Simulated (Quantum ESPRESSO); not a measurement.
## Run report: PbF$_{2}$, band-structure run (part 1 of 2)

- system: PbF$_{2}$ (Fm-3m, 3 atoms in the cell)
- method: Kohn-Sham DFT of a periodic cell, PBEsol, GBRV 1.5 PBEsol, no spin polarisation (Quantum ESPRESSO 7.5)

The structure derives from an entry of the Crystallography Open Database.

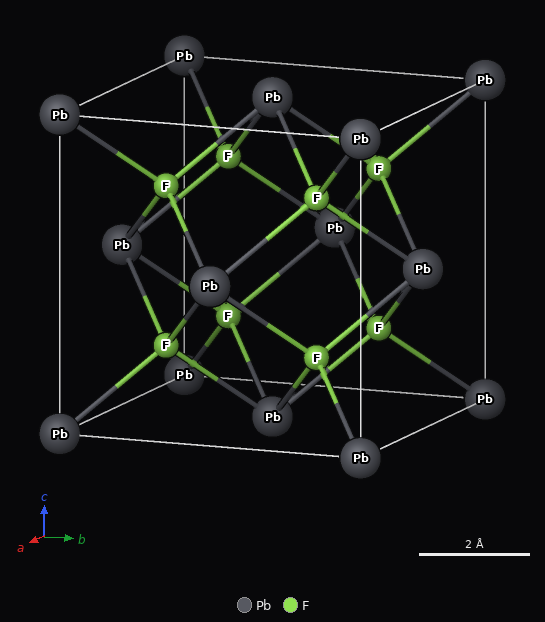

Figure 1. The structure (ball-and-stick view of the cell 4 times as large as that of the calculation, set on its symmetry axes, seen slightly off an axis). Near neighbours in the crystal (not all of them lie inside the picture): Pb has 8 F at 2.57 Å; F has 4 Pb at 2.57 Å.

**Input**
```
&CONTROL
  calculation = 'scf'
  prefix = 'pwscf'
  outdir = './tmp'
  pseudo_dir = './pseudo'
  tprnfor = .true.
  tstress = .true.
  disk_io = 'low'
/
&SYSTEM
  ibrav = 0
  nat = 3
  ntyp = 2
  ecutwfc = 45
  ecutrho = 360
  nbnd = 21
  occupations = 'smearing'
  smearing = 'fd'
  degauss = 0.00367493
/
&ELECTRONS
  conv_thr = 6d-10
  electron_maxstep = 120
  mixing_beta = 0.5
/
ATOMIC_SPECIES
Pb   207.2000 pb_pbesol_v1.uspp.F.UPF
F     18.9984 f_pbesol_v1.4.uspp.F.UPF
CELL_PARAMETERS angstrom
   0.0000000000    2.9636600000    2.9636600000
   2.9636600000    0.0000000000    2.9636600000
   2.9636600000    2.9636600000    0.0000000000
ATOMIC_POSITIONS crystal
Pb     0.0000000000    0.0000000000    0.0000000000
F      0.7500000000    0.7500000000    0.7500000000
F      0.2500000000    0.2500000000    0.2500000000
K_POINTS automatic
8 8 8 0 0 0
```

**File bands.in**
```
&CONTROL
  calculation = 'bands'
  prefix = 'pwscf'
  outdir = './tmp'
  pseudo_dir = './pseudo'
  disk_io = 'low'
  verbosity = 'high'
/
&SYSTEM
  ibrav = 0
  nat = 3
  ntyp = 2
  ecutwfc = 45
  ecutrho = 360
  nbnd = 21
  occupations = 'smearing'
  smearing = 'fd'
  degauss = 0.00367493
/
&ELECTRONS
  conv_thr = 1d-08
  electron_maxstep = 120
  mixing_beta = 0.5
  diago_full_acc = .true.
  startingwfc = 'random'
/
ATOMIC_SPECIES
Pb   207.2000 pb_pbesol_v1.uspp.F.UPF
F     18.9984 f_pbesol_v1.4.uspp.F.UPF
CELL_PARAMETERS angstrom
   0.0000000000    2.9636600000    2.9636600000
   2.9636600000    0.0000000000    2.9636600000
   2.9636600000    2.9636600000    0.0000000000
ATOMIC_POSITIONS crystal
Pb     0.0000000000    0.0000000000    0.0000000000
F      0.7500000000    0.7500000000    0.7500000000
F      0.2500000000    0.2500000000    0.2500000000
K_POINTS crystal
60
 0.0000000000  0.0000000000  0.0000000000 1
 0.0625000000  0.0000000000  0.0625000000 1
 0.1250000000  0.0000000000  0.1250000000 1
 0.1875000000  0.0000000000  0.1875000000 1
 0.2500000000  0.0000000000  0.2500000000 1
 0.3125000000  0.0000000000  0.3125000000 1
 0.3750000000  0.0000000000  0.3750000000 1
 0.4375000000  0.0000000000  0.4375000000 1
 0.5000000000  0.0000000000  0.5000000000 1
 0.5000000000  0.0625000000  0.5625000000 1
 0.5000000000  0.1250000000  0.6250000000 1
 0.5000000000  0.1875000000  0.6875000000 1
 0.5000000000  0.2500000000  0.7500000000 1
 0.4375000000  0.3125000000  0.7500000000 1
 0.3750000000  0.3750000000  0.7500000000 1
 0.3375000000  0.3375000000  0.6750000000 1
 0.3000000000  0.3000000000  0.6000000000 1
 0.2625000000  0.2625000000  0.5250000000 1
 0.2250000000  0.2250000000  0.4500000000 1
 0.1875000000  0.1875000000  0.3750000000 1
 0.1500000000  0.1500000000  0.3000000000 1
 0.1125000000  0.1125000000  0.2250000000 1
 0.0750000000  0.0750000000  0.1500000000 1
 0.0375000000  0.0375000000  0.0750000000 1
 0.0000000000  0.0000000000  0.0000000000 1
 0.0625000000  0.0625000000  0.0625000000 1
 0.1250000000  0.1250000000  0.1250000000 1
 0.1875000000  0.1875000000  0.1875000000 1
 0.2500000000  0.2500000000  0.2500000000 1
 0.3125000000  0.3125000000  0.3125000000 1
 0.3750000000  0.3750000000  0.3750000000 1
 0.4375000000  0.4375000000  0.4375000000 1
 0.5000000000  0.5000000000  0.5000000000 1
 0.5250000000  0.4500000000  0.5250000000 1
 0.5500000000  0.4000000000  0.5500000000 1
 0.5750000000  0.3500000000  0.5750000000 1
 0.6000000000  0.3000000000  0.6000000000 1
 0.6250000000  0.2500000000  0.6250000000 1
 0.5833333333  0.2500000000  0.6666666667 1
 0.5416666667  0.2500000000  0.7083333333 1
 0.5000000000  0.2500000000  0.7500000000 1
 0.5000000000  0.2857142857  0.7142857143 1
 0.5000000000  0.3214285714  0.6785714286 1
 0.5000000000  0.3571428571  0.6428571429 1
 0.5000000000  0.3928571429  0.6071428571 1
 0.5000000000  0.4285714286  0.5714285714 1
 0.5000000000  0.4642857143  0.5357142857 1
 0.5000000000  0.5000000000  0.5000000000 1
 0.4821428571  0.4821428571  0.5357142857 1
 0.4642857143  0.4642857143  0.5714285714 1
 0.4464285714  0.4464285714  0.6071428571 1
 0.4285714286  0.4285714286  0.6428571429 1
 0.4107142857  0.4107142857  0.6785714286 1
 0.3928571429  0.3928571429  0.7142857143 1
 0.3750000000  0.3750000000  0.7500000000 1
 0.6250000000  0.2500000000  0.6250000000 1
 0.5937500000  0.1875000000  0.5937500000 1
 0.5625000000  0.1250000000  0.5625000000 1
 0.5312500000  0.0625000000  0.5312500000 1
 0.5000000000  0.0000000000  0.5000000000 1
```

Machine: 2 threads of Arm Neoverse V1, 24 GiB of memory available, shared host.

Launched with:
```bash
OMP_NUM_THREADS=1 mpirun -n 2 pw.x -nk 2 -in pw.in > pw.out
OMP_NUM_THREADS=1 mpirun -n 2 pw.x -nk 2 -in bands.in > bands.out
```

**What the program printed**
```
This program is part of the open-source Quantum ESPRESSO suite
     for quantum simulation of materials; please cite
         "P. Giannozzi et al., J. Phys.:Condens. Matter 21 395502 (2009);
         "P. Giannozzi et al., J. Phys.:Condens. Matter 29 465901 (2017);
         "P. Giannozzi et al., J. Chem. Phys. 152 154105 (2020);
          URL
     in publications or presentations arising from this work. More details at

     Message from routine setup:
     using ibrav=0 with symmetry is DISCOURAGED, use correct ibrav instead

     K-points division:     npool     =       2
     Subspace diagonalization in iterative solution of the eigenvalue problem:
     a serial algorithm will be used

     G-vector sticks info
     --------------------
     sticks:   dense  smooth     PW     G-vecs:    dense   smooth      PW
     Sum        1555     769    241                40677    14331    2421

     Using Slab Decomposition

     bravais-lattice index     =            0
     lattice parameter (alat)  =       7.9203  a.u.
     unit-cell volume          =     351.3272 (a.u.)^3
     number of atoms/cell      =            3
     number of atomic types    =            2
     number of electrons       =        28.00
     number of Kohn-Sham states=           21
     kinetic-energy cutoff     =      45.0000  Ry
     charge density cutoff     =     360.0000  Ry
     scf convergence threshold =      6.0E-10
     mixing beta               =       0.5000
     number of iterations used =            8  plain     mixing
     Exchange-correlation= SLA  PW   PSX  PSC
                           (   1   4  10   8   0   0   0)

     celldm(1)=   7.920311  celldm(2)=   0.000000  celldm(3)=   0.000000
     celldm(4)=   0.000000  celldm(5)=   0.000000  celldm(6)=   0.000000

     crystal axes: (cart. coord. in units of alat)
               a(1) = (   0.000000   0.707107   0.707107 )
               a(2) = (   0.707107   0.000000   0.707107 )
               a(3) = (   0.707107   0.707107   0.000000 )

     reciprocal axes: (cart. coord. in units 2 pi/alat)
               b(1) = ( -0.707107  0.707107  0.707107 )
               b(2) = (  0.707107 -0.707107  0.707107 )
               b(3) = (  0.707107  0.707107 -0.707107 )

     PseudoPot. # 1 for Pb read from file:
     pb_pbesol_v1.uspp.F.UPF
     Pseudo is Ultrasoft + core correction, Zval = 14.0
     Generated by new atomic code, or converted to UPF format
     Using radial grid of  899 points,  6 beta functions with:
                l(1) =   0
                l(2) =   0
                l(3) =   1
                l(4) =   1
                l(5) =   2
                l(6) =   2
     Q(r) pseudized with  6 coefficients,  rinner =    1.000   1.000   1.000
                                                       1.000   1.000

     PseudoPot. # 2 for F  read from file:
     f_pbesol_v1.4.uspp.F.UPF
     Pseudo is Ultrasoft, Zval =  7.0
     Generated by new atomic code, or converted to UPF format
     Using radial grid of  799 points,  4 beta functions with:
                l(1) =   0
                l(2) =   0
                l(3) =   1
                l(4) =   1
     Q(r) pseudized with  8 coefficients,  rinner =    0.950   0.950   0.950

     atomic species   valence    mass     pseudopotential
     Pb               14.00   207.20000     Pb( 1.00)
     F                 7.00    18.99840     F ( 1.00)

     48 Sym. Ops., with inversion, found

   Cartesian axes

     site n.     atom                  positions (alat units)
         1        Pb     tau(   1) = (   0.0000000   0.0000000   0.0000000  )
         2        F      tau(   2) = (   1.0606602   1.0606602   1.0606602  )
         3        F      tau(   3) = (   0.3535534   0.3535534   0.3535534  )

     number of k points=    29  Fermi-Dirac smearing, width (Ry)=  0.0037
                       cart. coord. in units 2pi/alat
        k(    1) = (   0.0000000   0.0000000   0.0000000), wk =   0.0039062
        k(    2) = (   0.0883883   0.0883883  -0.0883883), wk =   0.0312500
        k(    3) = (   0.1767767   0.1767767  -0.1767767), wk =   0.0312500
        k(    4) = (   0.2651650   0.2651650  -0.2651650), wk =   0.0312500
        k(    5) = (  -0.3535534  -0.3535534   0.3535534), wk =   0.0156250
        k(    6) = (   0.1767767   0.0000000   0.0000000), wk =   0.0234375
        k(    7) = (   0.2651650   0.0883883  -0.0883883), wk =   0.0937500
        k(    8) = (   0.3535534   0.1767767  -0.1767767), wk =   0.0937500
        k(    9) = (  -0.2651650  -0.4419417   0.4419417), wk =   0.0937500
        k(   10) = (  -0.1767767  -0.3535534   0.3535534), wk =   0.0937500
        k(   11) = (  -0.0883883  -0.2651650   0.2651650), wk =   0.0937500
        k(   12) = (   0.0000000  -0.1767767   0.1767767), wk =   0.0468750
        k(   13) = (   0.3535534   0.0000000   0.0000000), wk =   0.0234375
        k(   14) = (   0.4419417   0.0883883  -0.0883883), wk =   0.0937500
        k(   15) = (  -0.1767767  -0.5303301   0.5303301), wk =   0.0937500
        k(   16) = (  -0.0883883  -0.4419417   0.4419417), wk =   0.0937500
        k(   17) = (   0.0000000  -0.3535534   0.3535534), wk =   0.0468750
        k(   18) = (   0.5303301  -0.0000000   0.0000000), wk =   0.0234375
        k(   19) = (  -0.0883883  -0.6187184   0.6187184), wk =   0.0937500
        k(   20) = (   0.0000000  -0.5303301   0.5303301), wk =   0.0468750
        k(   21) = (  -0.7071068   0.0000000   0.0000000), wk =   0.0117188
        k(   22) = (   0.3535534   0.1767767   0.0000000), wk =   0.0937500
        k(   23) = (  -0.2651650  -0.4419417   0.6187184), wk =   0.1875000
        k(   24) = (  -0.1767767  -0.3535534   0.5303301), wk =   0.0937500
        k(   25) = (  -0.1767767  -0.5303301   0.7071068), wk =   0.0937500
        k(   26) = (  -0.0883883  -0.4419417   0.6187184), wk =   0.1875000
        k(   27) = (   0.0000000  -0.3535534   0.5303301), wk =   0.0937500
        k(   28) = (  -0.7071068   0.1767767  -0.0000000), wk =   0.0468750
        k(   29) = (  -0.7071068   0.3535534   0.0000000), wk =   0.0234375

     Dense  grid:    40677 G-vectors     FFT dimensions: (  48,  48,  48)

     Smooth grid:    14331 G-vectors     FFT dimensions: (  36,  36,  36)

     Check: negative core charge=   -0.000003

     Initial potential from superposition of free atoms

     starting charge      27.9979, renormalised to      28.0000

     negative rho (up, down):  1.542E-02 0.000E+00
     Starting wfcs are   17 randomized atomic wfcs +    4 random wfcs

     Self-consistent Calculation

     iteration #  1     ecut=    45.00 Ry     beta= 0.50
     Davidson diagonalization with overlap
     ethr =  1.00E-02,  avg # of iterations =  4.8

     negative rho (up, down):  1.387E-02 0.000E+00

     total energy              =    -260.96567071 Ry
     estimated scf accuracy    <       0.43645997 Ry

     iteration #  2     ecut=    45.00 Ry     beta= 0.50
     Davidson diagonalization with overlap
     ethr =  1.56E-03,  avg # of iterations =  2.0

     negative rho (up, down):  1.397E-02 0.000E+00

     total energy              =    -261.08569711 Ry
     estimated scf accuracy    <       0.15759020 Ry

     iteration #  3     ecut=    45.00 Ry     beta= 0.50
     Davidson diagonalization with overlap
     ethr =  5.63E-04,  avg # of iterations =  2.0

     negative rho (up, down):  1.340E-02 0.000E+00

     total energy              =    -261.11488091 Ry
     estimated scf accuracy    <       0.00501185 Ry

     iteration #  4     ecut=    45.00 Ry     beta= 0.50
     Davidson diagonalization with overlap
     c_bands:  1 eigenvalues not converged
     ethr =  1.79E-05,  avg # of iterations =  9.3

     negative rho (up, down):  1.358E-02 0.000E+00

     total energy              =    -261.11537317 Ry
     estimated scf accuracy    <       0.00041815 Ry

     iteration #  5     ecut=    45.00 Ry     beta= 0.50
     Davidson diagonalization with overlap
     ethr =  1.49E-06,  avg # of iterations =  6.7

     negative rho (up, down):  1.365E-02 0.000E+00

     total energy              =    -261.11547887 Ry
     estimated scf accuracy    <       0.00002122 Ry

     iteration #  6     ecut=    45.00 Ry     beta= 0.50
     Davidson diagonalization with overlap
     ethr =  7.58E-08,  avg # of iterations =  3.8

     negative rho (up, down):  1.367E-02 0.000E+00

     total energy              =    -261.11548671 Ry
     estimated scf accuracy    <       0.00000086 Ry
```

Cost: the PBEsol band structure behind this (3 atoms in its input) took 66 s of wall time on 2 MPI ranks of Arm Neoverse V1. The machine was shared with other jobs, which can slow a run.
